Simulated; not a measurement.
# VCl₂O: spin-wave dispersion

VCl₂O (space group Imm2, No. 44); a = 3.503 Å, b = 13.173 Å and c = 3.740 Å. Magnons computed with PBEsol with a Hubbard term (U − J = 4.2 eV on V, a chosen value on which the result depends), from exchange couplings between the atomic moments.

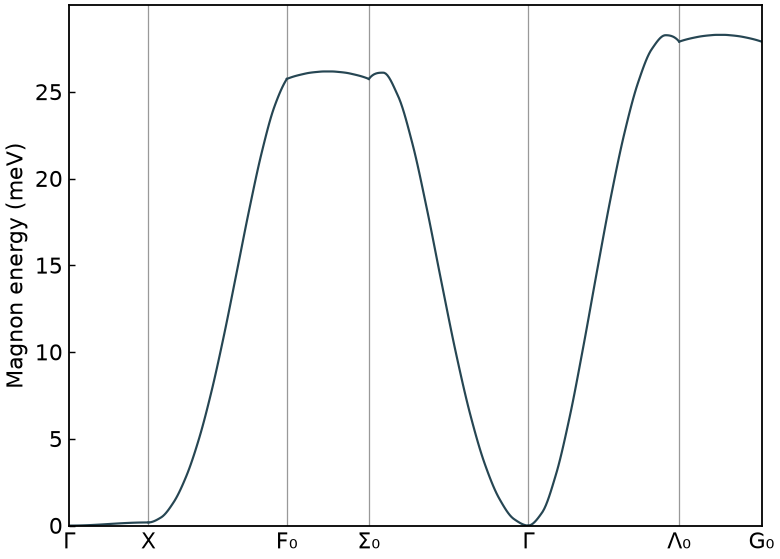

The order computed is ferromagnetic, with moments of 0.85 μB on V. It is the lowest of the few orders that were tried for this material, which needn't be the order found in nature. The one branch reaches up to 28.3 meV, between Λ₀ and G₀, about 45 % of the way from Λ₀. From Γ towards X the energy starts as the square of the wavevector, as it should in a ferromagnet. The calculation knows no magnetic anisotropy, which would open a small gap at Γ.

The run says nothing on whether this crystal structure is the stable one.

The run (SCF, exchange couplings and bands, from a saved state, PBEsol+U, spin-polarised, VCl2O, 4 atoms, k-mesh 10×10×10, cutoff 420 eV) took 20 min on 2 threads of Arm Neoverse V1, shared host. The earlier runs whose files it reads are not counted.
